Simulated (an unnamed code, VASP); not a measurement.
## ScCl: VASP beside the unnamed code

One calculation is typed for both programs; each brings its own data sets and cutoff. How far apart do they land?

Calculated with the unnamed code; plane waves, with VASP 6.6.1 beside it; single point at PBEsol, single point at LDA and single point at RPBE.

## Step 1: The starting structure

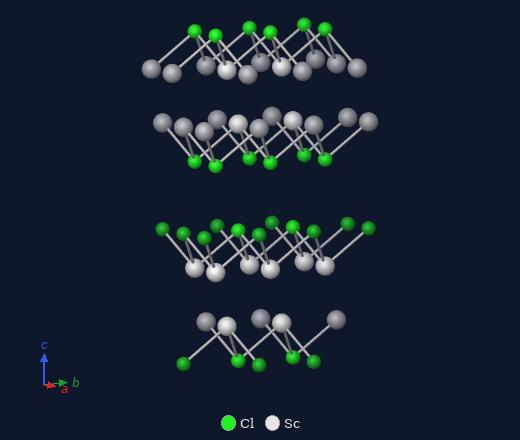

Start, viewed from the side, with the c axis up; chlorine green, scandium white. 1×2×1 cells are drawn. Some periodic images of atoms are drawn too.

The cell holds 8 atoms: 4 Cl and 4 Sc. Cell: a = 3.473 Å, b = 3.473 Å, c = 29.705 Å, α = 90.0°, β = 90.0°, γ = 120.0°. It derives from ScCl. As first built, before any earlier steps moved the atoms: kind sheets cut from a layered crystal; sheets 2. Vacuum lies along c.

Structure file:

```xyz
8
Lattice="3.4730 0.0000 0.0000 -1.7365 3.0077 0.0000 0.0000 0.0000 29.7047" Properties=species:S:1:pos:R:3
Cl    0.0000    0.0000   22.2047
Cl    0.0000    0.0000   16.4033
Cl    0.0000    2.0051   13.3014
Cl    0.0000    2.0051    7.5000
Sc    1.7365    1.0026   20.5603
Sc    0.0000    2.0051   18.0478
Sc    0.0000    0.0000   11.6570
Sc    1.7365    1.0026    9.1444
```

## Step 2: VASP: single point, PBEsol

A single point gives forces, pressure and levels at one fixed geometry, so differences don't come from the geometry; what else differs is listed under the comparison.

Lines of VASP's logs that name or quote its potential files are left out.

Input file INCAR:

```
SYSTEM = ScCl
PREC = Normal
ENCUT = 350
EDIFF = 1E-06
NELM = 120
ISMEAR = 0
SIGMA = 0.05
LREAL = .FALSE.
ALGO = Normal
GGA = PS
NBANDS = 44
LORBIT = 11
LWAVE = .FALSE.
LCHARG = .FALSE.
KPAR = 4
IDIPOL = 3
LDIPOL = .TRUE.
DIPOL = 0.5 0.5 0.5
LVHAR = .TRUE.
LVACPOTAV = .TRUE.
```

Input file POSCAR:

```
ScCl
1.0
    3.4730000000      0.0000000000      0.0000000000
   -1.7365000000      3.0077062270      0.0000000000
    0.0000000000      0.0000000000     29.7047453333
Cl Sc
4 4
Direct
    0.0000000000      0.0000000000      0.7475150880
    0.0000000000      0.0000000000      0.5522125560
    0.3333333330      0.6666666670      0.4477874440
    0.3333333330      0.6666666670      0.2524849120
    0.6666666670      0.3333333330      0.6921553930
    0.3333333330      0.6666666670      0.6075722510
    0.0000000000      0.0000000000      0.3924277490
    0.6666666670      0.3333333330      0.3078446070
```

Input file KPOINTS:

```
Automatic mesh
0
Gamma
12 12 1
0 0 0
```

Potentials, in the order of the species: Cl and Sc_sv (PBE family, release 64).

On the command line:

```
$ mpirun -np 4 vasp_std
```

Numbers of over 12 decimals in the logs are rounded to 6 here.

The log of the run:

```text
[banner, memory and clock lines left out]
running    4 mpi-ranks, on    1 nodes
 distrk:  each k-point on    1 cores,    4 groups
 distr:  one band on    1 cores,    1 groups

 POSCAR found type information on POSCAR ClSc
 POSCAR found :  2 types and       8 ions
|                                                                             |
|               ----> ADVICE to this user running VASP <----                  |
|                                                                             |
|     You enforced a specific xc type in the INCAR file but a different       |
|     [... a line on the potential file left out ...]
|     I HOPE YOU KNOW WHAT YOU ARE DOING!                                     |
|                                                                             |

 LDA part: xc-table for (Slater+PW92), standard interpolation
 POSCAR, INCAR and KPOINTS ok, starting setup
 FFT: planning ... GRIDC
 FFT: planning ... GRID_SOFT
 FFT: planning ... GRID
 WAVECAR not read
 entering main loop
       N       E                     dE             d eps       ncg     rms          rms(c)
DAV:   1     0.104822878284E+04    0.10482E+04   -0.27555E+04  2048   0.109E+03
DAV:   2     0.122088304633E+03   -0.92614E+03   -0.91105E+03  2184   0.547E+02
DAV:   3    -0.351892963770E+02   -0.15728E+03   -0.15222E+03  2864   0.208E+02
DAV:   4    -0.497624347373E+02   -0.14573E+02   -0.14410E+02  2712   0.642E+01
DAV:   5    -0.501679018340E+02   -0.40547E+00   -0.40361E+00  2736   0.143E+01    0.150E+01
DAV:   6    -0.462700527293E+02    0.38978E+01   -0.10151E+01  2492   0.244E+01    0.578E+00
DAV:   7    -0.458097384133E+02    0.46031E+00   -0.23548E+00  2432   0.965E+00    0.220E+00
DAV:   8    -0.461017348426E+02   -0.29200E+00   -0.32811E+00  2568   0.832E+00    0.358E+00
DAV:   9    -0.457661050424E+02    0.33563E+00   -0.22402E+00  2728   0.427E+00    0.810E-01
DAV:  10    -0.457626677186E+02    0.34373E-02   -0.80206E-02  2632   0.180E+00    0.375E-01
DAV:  11    -0.457613151755E+02    0.13525E-02   -0.10534E-02  2592   0.792E-01    0.140E-01
DAV:  12    -0.457615784674E+02   -0.26329E-03   -0.76258E-04  2736   0.202E-01    0.565E-02
DAV:  13    -0.457617719288E+02   -0.19346E-03   -0.57546E-04  2376   0.886E-02    0.281E-02
DAV:  14    -0.457618915058E+02   -0.11958E-03   -0.28735E-04  1880   0.557E-02    0.252E-02
DAV:  15    -0.457620485520E+02   -0.15705E-03   -0.97781E-05  2168   0.516E-02    0.947E-03
DAV:  16    -0.457621493733E+02   -0.10082E-03   -0.15501E-05  2120   0.294E-02    0.593E-03
DAV:  17    -0.457622548321E+02   -0.10546E-03   -0.85997E-06  1688   0.147E-02    0.501E-03
DAV:  18    -0.457623182063E+02   -0.63374E-04   -0.64233E-06  1704   0.125E-02    0.223E-03
DAV:  19    -0.457623387266E+02   -0.20520E-04   -0.49122E-06  1536   0.745E-03    0.166E-03
DAV:  20    -0.457623744881E+02   -0.35761E-04   -0.87477E-07  1360   0.623E-03    0.123E-03
DAV:  21    -0.457623936205E+02   -0.19132E-04   -0.39272E-07  1248   0.477E-03    0.904E-04
DAV:  22    -0.457624087206E+02   -0.15100E-04   -0.47978E-07  1256   0.461E-03    0.807E-04
DAV:  23    -0.457624192738E+02   -0.10553E-04   -0.67531E-07  1296   0.442E-03    0.615E-04
DAV:  24    -0.457624195755E+02   -0.30175E-06   -0.10526E-07  1120   0.308E-03
|                                                                             |
|           W    W    AA    RRRRR   N    N  II  N    N   GGGG   !!!           |
|           W    W   A  A   R    R  NN   N  II  NN   N  G    G  !!!           |
|           W    W  A    A  R    R  N N  N  II  N N  N  G       !!!           |
|           W WW W  AAAAAA  RRRRR   N  N N  II  N  N N  G  GGG   !            |
|           WW  WW  A    A  R   R   N   NN  II  N   NN  G    G                |
|           W    W  A    A  R    R  N    N  II  N    N   GGGG   !!!           |
|                                                                             |
|     Did not find any points to average over, which means that no vacuum     |
|     field-free region was found. Please increase the size of  your cell     |
|     in the dimension of the dipole correction to obtain accurate            |
|     workfunction values.                                                    |
|                                                                             |

   1 F= -.45762420E+02 E0= -.45743468E+02  d E =-.379030E-01
```

From OUTCAR (step 2):

```text
ion  position               nearest neighbor table
   1  0.000  0.000  0.748-   5 2.59   5 2.59   5 2.59
   2  0.000  0.000  0.552-   6 2.59   6 2.59   6 2.59
   3  0.333  0.667  0.448-   7 2.59   7 2.59   7 2.59
   4  0.333  0.667  0.252-   8 2.59   8 2.59   8 2.59
   5  0.667  0.333  0.692-   1 2.59   1 2.59   1 2.59   6 3.21   6 3.21   6 3.21
   6  0.333  0.667  0.608-   2 2.59   2 2.59   2 2.59   5 3.21   5 3.21   5 3.21
   7  0.000  0.000  0.392-   3 2.59   3 2.59   3 2.59   8 3.21   8 3.21   8 3.21
   8  0.667  0.333  0.308-   4 2.59   4 2.59   4 2.59   7 3.21   7 3.21   7 3.21

  LATTYP: Found a hexagonal cell.
 ALAT       =     3.4730000000
 C/A-ratio  =     8.5530507726

 Subroutine GETGRP returns: Found 12 space group operations
 (whereof  6 operations were pure point group operations)

The static configuration has the point symmetry C_3v.
 The point group associated with its full space group is D_3d.

 Found     19 irreducible k-points:

   k-points           NKPTS =     19   k-points in BZ     NKDIM =     19   number of bands    NBANDS=     44

   dimension x,y,z NGX =    16 NGY =   16 NGZ =  140
   dimension x,y,z NGXF=    32 NGYF=   32 NGZF=  280

   ENCUT  =  350.0 eV  25.72 Ry    5.07 a.u.   5.30  5.30 45.31*2*pi/ulx,y,z

   NELECT =      72.0000    total number of electrons

 k-points in reciprocal lattice and weights: Automatic mesh
   0.00000000  0.00000000  0.00000000       0.007
   0.08333333 -0.00000000  0.00000000       0.042
   0.16666667 -0.00000000  0.00000000       0.042
   0.25000000 -0.00000000  0.00000000       0.042
   0.33333333 -0.00000000  0.00000000       0.042
   0.41666667 -0.00000000  0.00000000       0.042
   0.50000000 -0.00000000  0.00000000       0.021
   0.08333333  0.08333333  0.00000000       0.042
   0.16666667  0.08333333  0.00000000       0.083
[...]
0.33333333  0.25000000  0.00000000       0.083
   0.33333333  0.33333333  0.00000000       0.014

 dipolmoment           0.000000      0.000000      0.000007 electrons x Angstroem

 average (electrostatic) potential at core
       1 -96.5349       2 -96.5512       3 -96.5513       4 -96.5352       5 -50.5894
       6 -50.5866       7 -50.5866       8 -50.5895

 E-fermi :   0.3837

 k-point     1 :       0.0000    0.0000    0.0000
  band No.  band energies     occupation
    ...
     31      -3.2445      2.00000
     32      -3.2445      2.00000
     33      -1.6456      2.00000
     34      -1.4230      2.00000
     35       0.3650      1.40361
     36       0.5286      0.00004
     37       1.8144      0.00000
     38       1.8144      0.00000
     39       1.8239      0.00000
     40       1.8239      0.00000
    ...

 k-point     2 :       0.0833   -0.0000    0.0000
  band No.  band energies     occupation
    ...
     31      -3.3061      2.00000
     32      -3.2772      2.00000
     33      -1.5328      2.00000
     34      -1.3570      2.00000
     35       0.3907      0.84290
     36       0.5077      0.00045
     37       1.6568      0.00000
     38       1.6669      0.00000
     39       1.8351      0.00000
     40       1.8430      0.00000
    ...

 k-point     3 :       0.1667   -0.0000    0.0000
  band No.  band energies     occupation
    ...
     30      -3.4138      2.00000
     31      -3.4058      2.00000
     32      -3.3677      2.00000
     33      -1.3226      2.00000
     34      -1.2320      2.00000
     35       0.4180      0.33241
     36       0.4472      0.07263
     37       1.3171      0.00000
     38       1.3318      0.00000
     39       1.9237      0.00000
    ...

  Total       -1.9122104     -1.9122104     -2.1680362      0.0000000     -0.0000000      0.0000000
  in kB       -9.8737070     -9.8737070    -11.1946647      0.0000000     -0.0000000      0.0000000
  external PRESSURE =     -10.3140262 kB  Pullay stress =       0.0000000 kB

  energy-cutoff  :      350.00
  volume of cell :      310.29
      direct lattice vectors                 reciprocal lattice vectors
     3.473000000  0.000000000  0.000000000     0.287935502  0.166239640  0.000000000
    -1.736500000  3.007706227  0.000000000     0.000000000  0.332479280  0.000000000
     0.000000000  0.000000000 29.704745333     0.000000000  0.000000000  0.033664655

 POSITION                                       TOTAL-FORCE (eV/Angst)
 -----------------------------------------------------------------------------------
      0.00000      0.00000     22.20475         0.000000      0.000000     -0.339727
      0.00000      0.00000     16.40333         0.000000      0.000000      0.388029
     -0.00000      2.00514     13.30141        -0.000000     -0.000000     -0.388029
     -0.00000      2.00514      7.50000        -0.000000     -0.000000      0.339727
      1.73650      1.00257     20.56030         0.000000      0.000000      0.384777
     -0.00000      2.00514     18.04778         0.000000      0.000000     -0.393976
      0.00000      0.00000     11.65697         0.000000      0.000000      0.393976
      1.73650      1.00257      9.14445         0.000000      0.000000     -0.384777
 -----------------------------------------------------------------------------------
    total drift:                                0.000005     -0.000001      0.000590

  FREE ENERGIE OF THE ION-ELECTRON SYSTEM (eV)
  ---------------------------------------------------
  free  energy   TOTEN  =       -45.7624195755 eV

  energy  without entropy=      -45.7245165726  energy(sigma->0) =      -45.74346807

 vacuum level on the upper side and lower side of the slab         5.049         5.049

 total charge
# of ion       s       p       d       tot
------------------------------------------
    1        1.590   3.513   0.000   5.104
    2        1.591   3.511   0.000   5.102
    3        1.591   3.511   0.000   5.102
    4        1.590   3.513   0.000   5.104
    5        2.206   6.138   0.995   9.339
    6        2.206   6.138   0.996   9.340
    7        2.206   6.138   0.996   9.340
    8        2.206   6.138   0.995   9.339
--------------------------------------------------
tot         15.187  38.600   3.982  57.770

[... 3 further parts left out ...]
```

(Part 1 of 3 ends here.)

[Lines on the potential files, build, host, timing and source positions are cut from VASP's logs without a mark.]

[Logs are printed without paths, hosts, clocks, repeated set-up lines and the standing remarks that a program may print on its own settings, such as how far it seeks lower states.]

[Hosts, paths, dates, database ids (printed as entryN), source tags and the programs' standing remarks are cut or masked in the printed files.]
